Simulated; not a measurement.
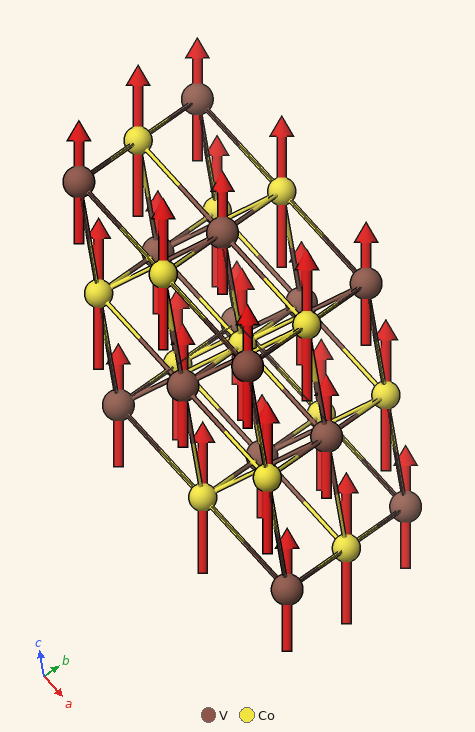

Shown here is a ball-and-stick view of the crystal, taken slightly off an axis. Lines trace the edges of the simulation cell. Arrows are the site magnetic moments above 0.25 μB; longer means larger, and red and blue are up and down (without spin-orbit coupling the axis itself is arbitrary).

This is the state reached for VCo. Level of theory and settings: unnamed code, DFT PBEsol, scalar-relativistic, plane waves, PAW, an energy cutoff of 420 eV, a 10×10×10 sampling of the Brillouin zone, Gaussian smearing of 0.1 eV, collinear spins.

Characterise the magnetic order.

Answer. Ferromagnetic (within this cell). Site moments: 4 V +0.6 μB and 4 Co +1.2 μB. The net spin moment of the whole cell is 7.3 μB.

The initial geometry was a structure listed in the Materials Project, with elements exchanged, so it need not be a known form of the compound. The picture shows the end point of a geometry optimisation with DFT PBEsol, scalar-relativistic, plane waves, PAW.

Cost: the PBEsol cell relaxation behind this (8 atoms in its input) took 4 min of wall time on one thread of Intel Xeon at 2.5 GHz (Skylake/Cascade Lake), with a peak memory of 0.85 GiB. The host was shared with other jobs. The program was a development build.
